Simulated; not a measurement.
## Bi (R-3m, 2 atoms in the cell): free strain along b against strain, fitted and tested on a withheld row

The database entry behind the starting cell lists a temperature near 78 K, so it need not match the best structure at ambient conditions.

System: Bi (R-3m, 2 atoms in the cell), 2 Bi in the cell. From the study “Bi (R-3m, 2 atoms in the cell): modes against uniaxial strain along c”.

Method: DFT PBEsol, scalar-relativistic, plane waves, PAW; PAW set soft_1. Settings shared by all rows: cutoff 420 eV, 12×12×12 k-mesh. Spin-orbit coupling is left out, which can matter for the heavy elements here. The PAW files were made for PBE; the program adapts parts of them to the functional of the run, but their partial waves stay those of PBE, an approximation that was not tested in this session. Only the zone centre was solved, so an instability at another wavevector cannot show here.

Stress is positive in compression; energies are extrapolated to zero smearing, and E0 is that at rest; the edges not held and the atoms are relaxed in each cell; all runs use 12×12×12 k points and Methfessel-Paxton smearing of 0.2 eV.

The table, with one value held back:

```tsv
strain (%)	free strain along b (%)
-4	?
-3	0.825
-2	0.539
-1	0.267
0	0.000
1	-0.250
2	-0.490
3	-0.722
4	-0.946
```

Choose a law, fit it, and give the withheld free strain along b (strain = -4 %).

**Law.** A free edge answers a strain in proportion at first, so a cubic holds the ratio and its change. In symbols, y = c0 + c1 x + c2 x² + c3 x³, both in %, with free strain along b in %.

**Fit.** Least squares on 8 rows gives c0 = 0.0022554, c1 = -0.25702, c2 = 0.0054545 and c3 = -1.0859e-4.

```tsv
strain (%)	computed	fit	computed − fit
-3	0.825	0.8253	-0.0003
-2	0.539	0.5390	0.0000
-1	0.267	0.2648	0.0022
0	0.000	0.0023	-0.0023
1	-0.250	-0.2494	-0.0006
2	-0.490	-0.4908	0.0008
3	-0.722	-0.7226	0.0006
4	-0.946	-0.9455	-0.0005
```

At zero strain the ratio is −c1 = 0.257, the Poisson ratio for this pair of directions.

**Prediction.** At strain = -4 % the law predicts 1.1246 %. The computed value is 1.124 %, within one unit of its last digit of the prediction. The row lies beyond the fitted rows, so this is an extrapolation. The miss is of the size of the rounding of the printed values.

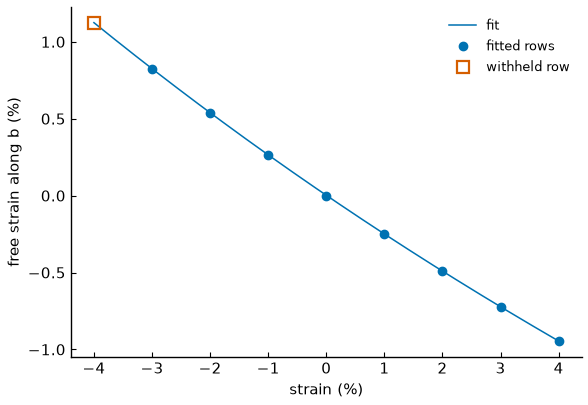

The rows, the fitted law and the withheld row.

Wall times in the study that this comes from, which may hold more runs than are used here (PBEsol, Bi, 2 atoms, k-mesh 12×12×12, cutoff 420 eV), all on 4 threads of Arm Neoverse V1, shared host:

| run | runs | wall time |
| --- | --- | --- |
| cell relaxation | 10 | 13 to 43 s each |
| DFPT phonons | 9 | 42 to 48 s each |

[Logs are printed without paths, hosts, clocks, repeated set-up lines and the standing remarks that a program may print on its own settings, such as how far it seeks lower states.]

[Hosts, paths, dates, database ids (printed as entryN), source tags and the programs' standing remarks are cut or masked in the printed files.]
